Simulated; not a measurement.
# Electron–phonon scattering in CaSi2 (P-3m1), part 4 of 4

Each step names its level of theory.

So far, log mean phonon energy ħω_log (meV): step 6 (coupling and resistivity: q 2×2×2, k 6×6×4, scattering 8×8×8) 22.0; step 7 (scattering mesh 12×12×8, q mesh 3×3×2) 21.4.

### 9. Resistivity: LDA at its own relaxed cell

Level of this step: DFT LDA, scalar-relativistic, plane waves, PAW.

The functional sets the lattice constant, the bands and the force constants.

Contents of input.yaml:

```yaml
crystal:
  lattice:
    - [3.8472500747, 0.0, 0.0]
    - [-1.9236250373, 3.3318162994, 0.0]
    - [0.0, 0.0, 4.7103504163]
  atoms:
    - { symbol: Ca, position: [0.0, 0.0, 0.0] }
    - { symbol: Si, position: [0.3333333333, 0.6666666667, 0.4138907775] }
    - { symbol: Si, position: [0.6666666667, 0.3333333333, 0.5861092225] }
kpoints:
  mp_grid: { grid: [6, 6, 4] }
hamiltonian:
  xc: lda
scf:
  occupations: { method: methfessel_paxton, width: 0.2 }
output:
  eigenvalues: true
phonons:
  method: dfpt
  qmesh: [2, 2, 2]
  temperatures: { t_max: 1000, t_step: 50 }
  qpath:
    path:
      - [[0.0, 0.0, 0.0], [0.5, 0.0, 0.0], [0.33333333, 0.33333333, 0.0], [0.0, 0.0, 0.0], [0.0, 0.0, 0.5], [0.5, 0.0, 0.5], [0.33333333, 0.33333333, 0.5], [0.0, 0.0, 0.5]]
      - [[0.5, 0.0, 0.5], [0.5, 0.0, 0.0]]
      - [[0.33333333, 0.33333333, 0.5], [0.33333333, 0.33333333, 0.0]]
    npoints: 10
  electrical_resistivity:
    mesh: [8, 8, 8]
    temperatures: [20.0, 50.0, 77.0, 100.0, 150.0, 200.0, 300.0, 400.0, 600.0, 800.0]
  superconductivity: { mesh: [8, 8, 8], eliashberg_equations: false }
  electron_occupations: "off"
```

Launch:

```console
> dft run input.yaml --threads 4 --pin off --max-ram 10240MiB --backend cpu --events-out ev --progress --plain --runs-dir out
```

Numbers of over 12 decimals in the logs are rounded to 6 here.

The log of the run:

```text
[...]
Crystal: 3 atoms, lattice volume = 60.379 Å³
Basis set: ecut = 420 eV, 1143 PW (Γ), exchange–correlation on 54×54×64 points (8 copies of the dense FFT grid, shifted against one another)
Bands: 13, of which v1, the nominal top of the filled ones, is band 9 counted from 1 (8 counted from 0)
Symmetry: 12 space group operations
k-points: 24 of 144
[...]
SCF iter   1: F=—  HF=-2991.225631 eV  |F-HF|=—  |Δ(HF+E_count)|=         —  Δρ=5.56e-3  dr2=1.21e-2  ethr=1.77e-3  ⟨swp⟩=6.3  Hψ=2041  notcnv=0
[...]
SCF iter   8: F=-2991.223345 eV  HF=-2991.223345 eV  |F-HF|=1.82e-12  |Δ(HF+E_count)|=  8.70e-10  S|Δr|=    0.00e0  Δρ=7.79e-8  dr2=5.00e-12  ethr=1.00e-12  ⟨swp⟩=4.9  Hψ=1648  notcnv=0
SCF 1 converged in 8 iterations: F = -2991.223345 eV  dr2 = 5.00e-12
[...]
SCF iter   3: F=-2991.223345 eV  HF=-2991.223345 eV  |F-HF|=6.37e-12  |Δ(HF+E_count)|=  6.37e-12  S|Δr|=    0.00e0  Δρ=1.48e-7  dr2=7.86e-12  ethr=1.00e-12  ⟨swp⟩=1.4  Hψ=862  notcnv=0
SCF 2 converged in 3 iterations: F = -2991.223345 eV  dr2 = 7.86e-12
[...]
SCF iter   1: F=—  HF=-2991.225631 eV  |F-HF|=—  |Δ(HF+E_count)|=         —  Δρ=5.56e-3  dr2=1.21e-2  ethr=1.77e-3  ⟨swp⟩=6.3  Hψ=2041  notcnv=0
[...]
SCF iter   8: F=-2991.223345 eV  HF=-2991.223345 eV  |F-HF|=2.27e-12  |Δ(HF+E_count)|=  8.70e-10  S|Δr|=    0.00e0  Δρ=7.80e-8  dr2=5.05e-12  ethr=1.00e-12  ⟨swp⟩=2.0  Hψ=1083  notcnv=0
SCF 3 converged in 8 iterations: F = -2991.223345 eV  dr2 = 5.05e-12
[...]
SCF converged after 8 iterations
[...]
Free energy (F): -2991.223345 eV
[...]
Internal energy: -2991.217280 eV  (E = F + TS)
E sigma→0 (E₀):  -2991.221829 eV
Entropy (-TS):   -0.006065 eV (-2.022 meV/atom)
Fermi energy:    8.351265 eV
[...]
--- Band table (eV; the first three rows and the last of 24) ---
  k-point 0: bands = [... 5 lower, 4.5312, 6.4753, 6.7169, 6.7169, 9.6500, 10.4898, 10.4898, 11.7032]
  k-point 1: bands = [... 5 lower, 3.1597, 6.8888, 6.8888, 8.3018, 9.6214, 9.6214, 9.8023, 11.2938]
  k-point 2: bands = [... 5 lower, 2.3136, 7.1055, 7.1055, 9.1209, 9.1209, 9.9536, 10.5468, 10.7115]
  k-point 23: bands = [... 5 lower, 0.0663, 3.5042, 5.8090, 5.8090, 9.2424, 11.6748, 11.6748, 12.6982]
[...]
ASR residual: 3.492e-5 → 0.000e0 eV/Å²; symmetrization residual: 3.047e-7 eV/Å²
  ASR residual per site (eV/Å²): 3.49e-5 3.02e-5 3.02e-5
  Γ frequencies (cm⁻¹): 0.00 0.00 0.00 196.24 196.24 227.05 263.70 437.51 437.51
--- Phonons (arbitrary-q DFPT): 4 irreducible q on the 2×2×2 mesh ---
[...]
interpolated dispersion: 93 rows × 9 modes
[...]
--- Electrical resistivity: potentials and phonons of a 2×2×2 supercell ---
[...]
at the Fermi level of each mesh (of a tensor a third of its trace):
[...]
8×8×8                     0.3076              3.3218    0.2272    0.2412          22.632
          4×4×4                     0.3764              2.5644    0.2574    0.2607          25.291
  resistivity on the deck's mesh, µΩ·cm:
[...]
20.00     2.2150e-2              no     1.8433e-2     1.8433e-2     2.9584e-2       5.7209e-2         2.7143e-2
     50.00     7.4865e-1              no     6.1269e-1     6.1269e-1      1.0206e0        1.1107e0         7.8213e-1
     77.00      2.3887e0              no      1.9696e0      1.9696e0      3.2269e0        3.0108e0          2.4127e0
    100.00      4.2924e0              no      3.5363e0      3.5363e0      5.8046e0        5.0328e0          4.2862e0
    150.00      9.1570e0              no      7.5106e0      7.5106e0      1.2450e1        9.9588e0          9.0646e0
    200.00      1.4275e1              no      1.1697e1      1.1697e1      1.9430e1        1.5056e1          1.4094e1
    300.00      2.4254e1              no      1.9904e1      1.9904e1      3.2954e1        2.5057e1          2.3912e1
    400.00      3.3807e1              no      2.7793e1      2.7793e1      4.5836e1        3.4737e1          3.3318e1
    600.00      5.2210e1              no      4.3037e1      4.3037e1      7.0558e1        5.3570e1          5.1446e1
    800.00      7.0228e1              no      5.7988e1      5.7988e1      9.4708e1        7.2235e1          6.9198e1
[...]
vibrations of 8 cells: unjudged by the run; compare a larger repeat
[...]
--- Superconductivity: potentials and phonons of a 2×2×2 supercell ---
[...]
mesh         λ    ħω_log (meV)  μ* declared at (meV)
          8×8×8    0.2272          22.632               29.661
          4×4×4    0.2574          25.291               31.727
  λ by the species' shares of the modes' patterns: Ca 0.0798, Si 0.1474
[...]
0.08      0.018         0.018             -             -             -             -              -
      0.10      0.003         0.003             -             -             -             -              -
      0.12      0.000         0.000             -             -             -             -              -
      0.13      0.000         0.000             -             -             -             -              -
      0.14      0.000         0.000             -             -             -             -              -
      0.16      0.000         0.000             -             -             -             -              -
      0.20          -             -             -             -             -             -              -
[...]
vibrations of 8 cells: unjudged by the run; compare a larger repeat
[...]
```

Run time: 36 s. Hardware: 4 threads of Arm Neoverse V1, shared host; peak memory 0.77 GiB; 2.2 min of CPU time.

This step gave:

- zero point energy: 0.1324 eV/cell
- highest frequency, solved or plainly interpolated: 444.8 cm⁻¹
- Debye temperature (second moment): 493 K
- resistivity at 300 K: 24.25 μΩ cm, mean of the axes
- coupling constant λ: 0.2272
- density of states at the Fermi level: 0.3076 states/eV a spin and cell
- log mean phonon energy ħω_log: 22.63 meV
- transport coupling constant λ_tr: 0.2353, 0.2353, 0.2529 (xx, yy, zz)
- Drude plasma energy: 3.535, 3.535, 2.849 eV (xx, yy, zz)
- resistivity times mean free path: 29.16, 29.16, 38.68 × 10⁻¹⁶ Ω m² (xx, yy, zz)
- second-moment phonon energy ħω₂: 29.66 meV

The Eliashberg function α²F has structure finer than the step of the table below, so its rows give means over 2.5 meV, whole bins alone (the curve runs from 0.215 to 54.9 meV). Peaks (meV: height): α²F 26.93: 0.189, 35.55: 0.0947, 52.78: 0.514; α²F tr 26.93: 0.198, 35.55: 0.106, 52.78: 0.534.

The Eliashberg function α²F by phonon energy; means over each step:

| phonon energy (meV) | α²F | α²F tr |
| --- | --- | --- |
| 2.5 | 6.2e-5 | 6.0e-5 |
| 5.0 | 0.00181 | 0.00194 |
| 7.5 | 0.00903 | 0.0109 |
| 10.0 | 0.0385 | 0.0465 |
| 12.5 | 0.0547 | 0.0636 |
| 15.0 | 0.0516 | 0.0527 |
| 17.5 | 0.0551 | 0.0575 |
| 20.0 | 0.0376 | 0.0449 |
| 22.5 | 0.0724 | 0.0785 |
| 25.0 | 0.116 | 0.124 |
| 27.5 | 0.146 | 0.153 |
| 30.0 | 0.0286 | 0.0305 |
| 32.5 | 0.00375 | 7.5e-4 |
| 35.0 | 0.0663 | 0.0580 |
| 37.5 | 0.0667 | 0.0699 |
| 40.0 | 0.0497 | 0.0518 |
| 42.5 | 0.0439 | 0.0440 |
| 45.0 | 0.0462 | 0.0410 |
| 47.5 | 0.0411 | 0.0348 |
| 50.0 | 0.0381 | 0.0394 |
| 52.5 | 0.194 | 0.199 |

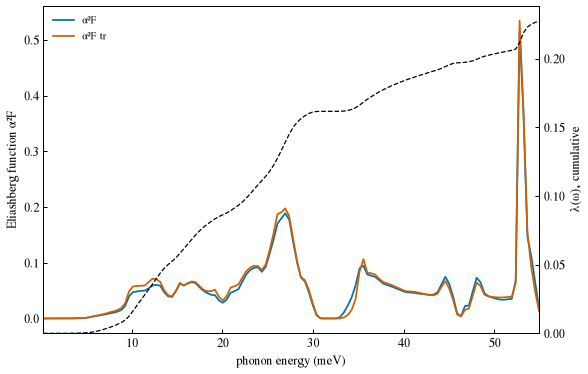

Eliashberg function α²F, plotted against phonon energy. The dashed line is the running λ.

Resistivity, by row:

| T (K) | ρ_xx (μΩ cm) | ρ_yy | ρ_zz | ρ by Ziman's lowest order, mean | ρ by relaxation times, mean | within 2 % of the coarser mesh |
| --- | --- | --- | --- | --- | --- | --- |
| 20 | 0.01843 | 0.01843 | 0.02958 | 0.05721 | 0.02714 | no |
| 50 | 0.6127 | 0.6127 | 1.021 | 1.111 | 0.7821 | no |
| 77 | 1.97 | 1.97 | 3.227 | 3.011 | 2.413 | no |
| 100 | 3.536 | 3.536 | 5.805 | 5.033 | 4.286 | no |
| 150 | 7.511 | 7.511 | 12.45 | 9.959 | 9.065 | no |
| 200 | 11.7 | 11.7 | 19.43 | 15.06 | 14.09 | no |
| 300 | 19.9 | 19.9 | 32.95 | 25.06 | 23.91 | no |
| 400 | 27.79 | 27.79 | 45.84 | 34.74 | 33.32 | no |
| 600 | 43.04 | 43.04 | 70.56 | 53.57 | 51.45 | no |
| 800 | 57.99 | 57.99 | 94.71 | 72.23 | 69.2 | no |

Some states were left unconverged by the eigensolver. By its own test the run is not converged in the mesh. λ = 0.227 and 24.2 μΩ cm at 300 K, against 0.227 and 25.6 in the run with q 2×2×2, k 6×6×4, scattering 8×8×8 (+0.0 % and -5.3 %). The run's own test puts 139 % between its two finest meshes on the component of the resistivity at 300 K that moves most, more than that change; on the next coarser mesh the mean ρ changes by -4.2 % between the two runs, against -5.3 % on the finest. By the run's own test λ moves by 13 % between its two finest scattering meshes.

### 10. Electron–phonon run: q 3×3×2, k 9×9×6, scattering 12×12×8

The next rung changes the k mesh of the density and its response.

The mesh is denser.

This step: DFT PBEsol, scalar-relativistic, plane waves, PAW.

Contents of input.yaml:

```yaml
crystal:
  lattice:
    - [3.8759938627, 0.0, 0.0]
    - [-1.9379969313, 3.35670915, 0.0]
    - [0.0, 0.0, 4.7926089895]
  atoms:
    - { symbol: Ca, position: [0.0, 0.0, 0.0] }
    - { symbol: Si, position: [0.3333333333, 0.6666666667, 0.4149587504] }
    - { symbol: Si, position: [0.6666666667, 0.3333333333, 0.5850412496] }
kpoints:
  mp_grid: { grid: [9, 9, 6] }
hamiltonian:
  xc: pbesol
scf:
  occupations: { method: methfessel_paxton, width: 0.2 }
output:
  eigenvalues: true
phonons:
  method: dfpt
  qmesh: [3, 3, 2]
  temperatures: { t_max: 1000, t_step: 50 }
  qpath:
    path:
      - [[0.0, 0.0, 0.0], [0.5, 0.0, 0.0], [0.33333333, 0.33333333, 0.0], [0.0, 0.0, 0.0], [0.0, 0.0, 0.5], [0.5, 0.0, 0.5], [0.33333333, 0.33333333, 0.5], [0.0, 0.0, 0.5]]
      - [[0.5, 0.0, 0.5], [0.5, 0.0, 0.0]]
      - [[0.33333333, 0.33333333, 0.5], [0.33333333, 0.33333333, 0.0]]
    npoints: 10
  electrical_resistivity:
    mesh: [12, 12, 8]
    temperatures: [20.0, 50.0, 77.0, 100.0, 150.0, 200.0, 300.0, 400.0, 600.0, 800.0]
  superconductivity: { mesh: [12, 12, 8] }
```

The log of the run:

```text
[...]
Crystal: 3 atoms, lattice volume = 62.355 Å³
Basis set: ecut = 420 eV, 1241 PW (Γ), exchange–correlation on 54×54×72 points (8 copies of the dense FFT grid, shifted against one another)
Bands: 13, of which v1, the nominal top of the filled ones, is band 9 counted from 1 (8 counted from 0)
Symmetry: 12 space group operations
k-points: 62 of 486
[...]
0.14      0.000         0.000    none_found    none_found    none_found    none_found     none_found
      0.16      0.000         0.000    none_found    none_found    none_found    none_found     none_found
      0.20      0.000         0.000    none_found    none_found    none_found    none_found     none_found
  none_found: no transition down to 0.1 K
[...]
vibrations of 18 cells: unjudged by the run; compare a larger repeat
[...]
[key lines of the parts left out:]
SCF converged after 9 iterations
Free energy (F): -3037.951380 eV
Fermi energy:    8.256275 eV
```

The job ended after 8.1 min (4 threads; peak memory 3.5 GiB; 32 min of CPU time).

This step gave:

```
volume per atom                                   : 20.78 Å³
zero point energy                                 : 0.1304 eV/cell
highest frequency, solved or plainly interpolated : 440.6 cm⁻¹
Debye temperature (second moment)                 : 485 K
resistivity at 300 K                              : 21.42 μΩ cm, mean of the axes
coupling constant λ                               : 0.2455
density of states at the Fermi level              : 0.3204 states/eV a spin and cell
log mean phonon energy ħω_log                     : 21.24 meV
transport coupling constant λ_tr                  : 0.257, 0.257, 0.2449 (xx, yy, zz)
Drude plasma energy                               : 4.007, 4.007, 2.905 eV (xx, yy, zz)
resistivity times mean free path                  : 24.92, 24.92, 38.66 × 10⁻¹⁶ Ω m² (xx, yy, zz)
second-moment phonon energy ħω₂                   : 29.04 meV
```

By its own test the run is not converged in the mesh. λ = 0.245 and 21.4 μΩ cm at 300 K, against 0.231 and 20.7 in the run with q 3×3×2, k 6×6×4, scattering 12×12×8 (+6.4 % and +3.6 %). N(E_F) moves by +2.3 % and the coupling-weighted phonon energy by -0.3 %; λ goes as N/ω², which would give +3.0 % if the matrix elements stayed. The run's own test puts 102 % between its two finest meshes on the component of the resistivity at 300 K that moves most, more than that change; on the next coarser mesh the mean ρ changes by +2.7 % between the two runs, against +3.6 % on the finest.

### 11. The ladder

Times are for 4 threads of Arm Neoverse V1, shared host. The series side by side:

| no. | run | resistivity at 300 K (μΩ cm, mean of the axes) | coupling constant λ | log mean phonon energy ħω_log (meV) | time | memory (GiB) |
| --- | --- | --- | --- | --- | --- | --- |
| 1 | q 2×2×2, k 6×6×4, scattering 8×8×8 | 25.61 | 0.2272 | 21.96 | 38 s | 0.80 |
| 2 | q 3×3×2, k 6×6×4, scattering 12×12×8 | 20.67 | 0.2307 | 21.36 | 6.7 min | 3.4 |
| 3 | q 3×3×2, k 9×9×6, scattering 12×12×8 | 21.42 | 0.2455 | 21.24 | 8.1 min | 3.5 |

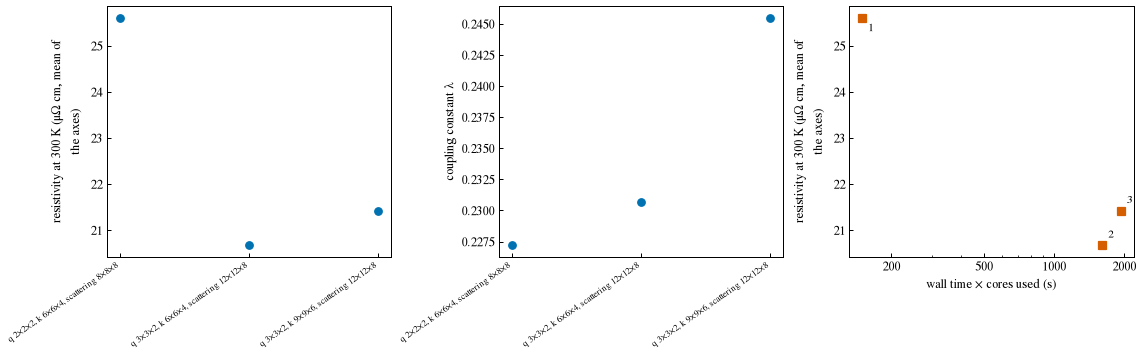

The series as plots; the last panel sets the first result against cost, with the runs numbered as in the table.

The runs together, line α²F. Table of Eliashberg function α²F, α²F by phonon energy; read off at these points:

| phonon energy (meV) | q 2×2×2, k 6×6×4, scattering 8×8×8 | q 3×3×2, k 6×6×4, scattering 12×12×8 | q 3×3×2, k 9×9×6, scattering 12×12×8 |
| --- | --- | --- | --- |
| 2.50 | 3.8e-5 | 1.8e-4 | 2.4e-4 |
| 5.00 | 0.00175 | 0.00631 | 0.00697 |
| 7.50 | 0.0105 | 0.0149 | 0.0162 |
| 10.00 | 0.0479 | 0.0380 | 0.0408 |
| 12.50 | 0.0623 | 0.0665 | 0.0688 |
| 15.00 | 0.0555 | 0.0451 | 0.0499 |
| 17.50 | 0.0460 | 0.0439 | 0.0458 |
| 20.00 | 0.0426 | 0.0266 | 0.0266 |
| 22.50 | 0.0821 | 0.0926 | 0.0975 |
| 25.00 | 0.137 | 0.0923 | 0.0963 |
| 26.13 | 0.198 | 0.171 | 0.186 |
| 27.50 | 0.0993 | 0.139 | 0.156 |
| 30.00 | 7.1e-4 | 0.00537 | 0.00626 |
| 32.50 | 0 | 0 | 0 |
| 35.00 | 0.0783 | 0 | 0 |
| 35.48 | 0.121 | 3.4e-5 | 7.5e-7 |
| 36.75 | 0.0855 | 0.193 | 0.321 |
| 37.18 | 0.0752 | 0.294 | 0.278 |
| 37.50 | 0.0695 | 0.194 | 0.165 |
| 40.00 | 0.0485 | 0.0422 | 0.0439 |
| 42.50 | 0.0425 | 0.0382 | 0.0402 |
| 45.00 | 0.0257 | 0.0300 | 0.0304 |
| 47.50 | 0.0736 | 0.0600 | 0.0634 |
| 50.00 | 0.0336 | 0.0333 | 0.0347 |
| 51.62 | 0.0785 | 0.430 | 0.492 |
| 52.05 | 0.531 | 0.367 | 0.342 |
| 52.50 | 0.336 | 0.137 | 0.124 |

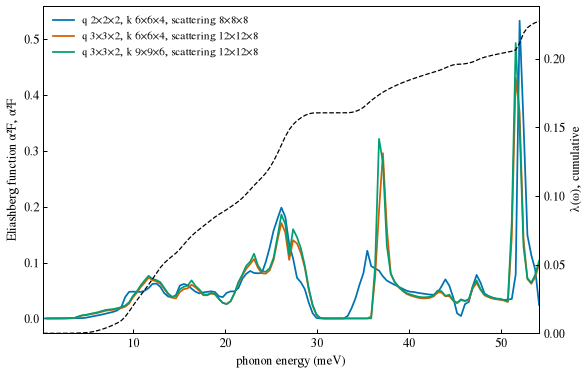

Eliashberg function α²F, α²F, plotted against phonon energy. The dashed line is the running λ.

### 12. The variants together

Series, by row:

| run | change | level of theory | method | q mesh or supercell | k mesh | scattering mesh | smearing | volume (Å³/atom) | N(E_F) (states/eV/spin) | lambda | omega_log (meV) | rho 300 K (μΩ cm) | core-minutes | wall (s) |
| --- | --- | --- | --- | --- | --- | --- | --- | --- | --- | --- | --- | --- | --- | --- |
| a | - | PBEsol, scalar-relativistic, PAW | dfpt | 2x2x2 | 6x6x4 | 8x8x8 | methfessel_paxton 0.2 | 20.79 | 0.3072 | 0.2272 | 21.96 | 25.61 | 2.4 | 38 |
| b | - | PBEsol, scalar-relativistic, PAW | dfpt | 3x3x2 | 6x6x4 | 12x12x8 | methfessel_paxton 0.2 | 20.79 | 0.3132 | 0.2307 | 21.36 | 20.67 | 26 | 400 |
| w0 | LDA at its own relaxed cell | LDA, scalar-relativistic, PAW | dfpt | 2x2x2 | 6x6x4 | 8x8x8 | methfessel_paxton 0.2 | 20.13 | 0.3076 | 0.2272 | 22.63 | 24.25 | 2.2 | 36 |
| c | - | PBEsol, scalar-relativistic, PAW | dfpt | 3x3x2 | 9x9x6 | 12x12x8 | methfessel_paxton 0.2 | 20.79 | 0.3204 | 0.2455 | 21.24 | 21.42 | 32 | 480 |

### 13. Outcome

```
run                                             : PBEsol, q 3×3×2, k 9×9×6, scattering 12×12×8
coupling constant λ                             : 0.245
log mean phonon energy ħω_log                   : 21.2 meV
states at the Fermi level                       : 0.320 states/eV/spin/cell
resistivity at 300 K                            : 16.9, 16.9, 30.6 μΩ cm (xx, yy, zz)
Drude plasma energy                             : 4.01, 4.01, 2.90 eV (xx, yy, zz)
resistivity times mean free path                : 24.9, 24.9, 38.7 × 10⁻¹⁶ Ω m² (xx, yy, zz)
change between its two finest scattering meshes : λ 5 %, resistivity at 300 K 102 %
time of that run                                : 8.1 min
```

In words: On the last rung that gave a resistivity at the base settings (q 3×3×2, k 9×9×6, scattering 12×12×8), CaSi2 (P-3m1) has λ = 0.25 and a phonon-limited resistivity of 21.4 μΩ cm at 300 K. Across the runs of step 11 the resistivity at 300 K runs from 20.7 μΩ cm, mean of the axes (q 3×3×2, k 6×6×4, scattering 12×12×8) to 25.6 μΩ cm, mean of the axes (q 2×2×2, k 6×6×4, scattering 8×8×8), while the wall time spans a factor of 13. The coupling is weak (λ = 0.25), so phonons raise the electrons' mass at the Fermi surface by about 25 %. Values of ρ(T) under 50 K rest on the softest modes, mostly interpolated ones, and are the least sure of the table. The high-temperature form ρ = 2π k_B T λ_tr/(ħ ε₀ ω_p²) gives 19.3 μΩ cm along x at 300 K, against 16.9 from the Boltzmann equation. Conduction is anisotropic: the resistivity differs by a factor of 1.8 between the axes. By their share in the modes' patterns, Si atoms take 65 % of λ. The three lowest branches give 40 % of λ. By the run's own test, which takes the component that moves most, the resistivity at 300 K moves by 102 % between its two finest scattering meshes, so it is not converged. In the run quoted no mode is imaginary at the wavevectors of the 3×3×2 mesh; wavevectors off that mesh are interpolated. On the same meshes, LDA at its own relaxed cell moves λ from 0.227 to 0.227 and the resistivity at 300 K from 25.6 to 24.2 μΩ cm. Only scattering by harmonic phonons counts; impurities, grain boundaries and thermal expansion are left out.

[Logs are printed without paths, hosts, clocks, repeated set-up lines and the standing remarks that a program may print on its own settings, such as how far it seeks lower states.]

[Hosts, paths, dates, database ids (printed as entryN), source tags and the programs' standing remarks are cut or masked in the printed files.]
